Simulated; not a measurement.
**Run report: CH₅GaO₃, single-point calculation**

- system: CH₅GaO₃
- method: RKS RPBE/ANO-RCC-VTZP

The geometry comes from this level: PBE0-D4/def2-TZVP.

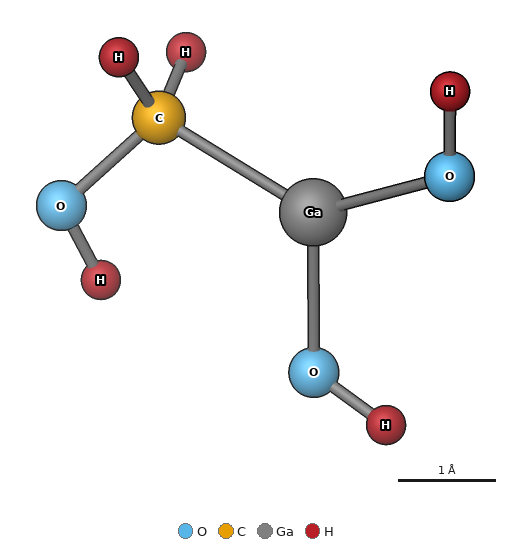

The structure (ball-and-stick view, seen at a tilt). Sticks mark near contacts. Bond lengths as drawn: C–Ga 1.97 Å, C–H 1.09 to 1.10 Å, C–O 1.41 Å, Ga–O 1.78 to 1.79 Å and H–O 0.96 Å.

## Input file
```yaml
crystal:
  periodic: [false, false, false]
  atoms:
    - {symbol: O, position_ang: [-1.966734, 0.001976, -0.789711]}
    - {symbol: C, position_ang: [-1.243752, -0.283319, 0.391961]}
    - {symbol: Ga, position_ang: [0.690866, -0.025718, 0.089991]}
    - {symbol: O, position_ang: [0.952551, 1.067752, -1.301667]}
    - {symbol: O, position_ang: [2.196663, -0.582069, 0.868899]}
    - {symbol: H, position_ang: [-1.542043, 0.728202, -1.254939]}
    - {symbol: H, position_ang: [-1.573575, 0.344584, 1.231507]}
    - {symbol: H, position_ang: [-1.461037, -1.316922, 0.670842]}
    - {symbol: H, position_ang: [1.870188, 1.246865, -1.514663]}
    - {symbol: H, position_ang: [2.076883, -1.181361, 1.607780]}
basis:
  gaussian: {orbitals: ANO-RCC-VTZP}
hamiltonian: {xc: {name: RPBE}}
```

Hardware: 4 threads of Arm Neoverse V2, 23 GiB of memory available, shared host.

Command:
```bash
dft run in.yaml --threads 4 --pin off --events-out ev --progress --plain --max-ram 10444MiB
```

## Output
```
Functional definition: RPBE
  name "RPBE"
  cite "Hammer, Hansen & Nørskov, Phys. Rev. B 59, 7413 (1999) doi:10.1103/PhysRevB.59.7413"
  cite "Perdew, Burke & Ernzerhof, Phys. Rev. Lett. 77, 3865 (1996) doi:10.1103/PhysRevLett.77.3865"
  parameter kappa = 0.804
  parameter beta = 0.06672455060314922
  exchange = rpbe_x(kappa = kappa, mu = beta*pi^2/3)
  correlation = pbe_c(beta = beta)
1590 factors; their error is unknown
mean field evaluation 1: about -60141.8527 eV, gradient 1.1e2 eV
mean field evaluation 2: about -59994.9866 eV, gradient 2.7e2 eV
mean field evaluation 4: about -60162.1017 eV, gradient 2.9e1 eV
mean field evaluation 8: about -60163.5484 eV, gradient 4.7e-1 eV
mean field evaluation 16: about -60163.5126 eV, gradient 3.8e-4 eV
mean field -60163.51264580 eV, -2210.9683094396 hartree, gradient 6.5e-5 eV, S^2 0.000000; 0 other end points of the search recorded, 0 dependent functions left out
reference -60163.51272950 eV, -2210.9683125154 hartree; 33, 33 occupied and 200, 200 virtual orbitals, 1590 factors
Total energy: -60163.51272950 eV, -2210.9683125154 hartree
Relativity: scalar
```

## Summary

```csv
quantity,value
outcome,converged
total energy,−60163.5127 eV
SCF solution under orbital rotations,stable
wall time,4.9 s (CPU time 18 s)
peak memory,0.49 GiB
```
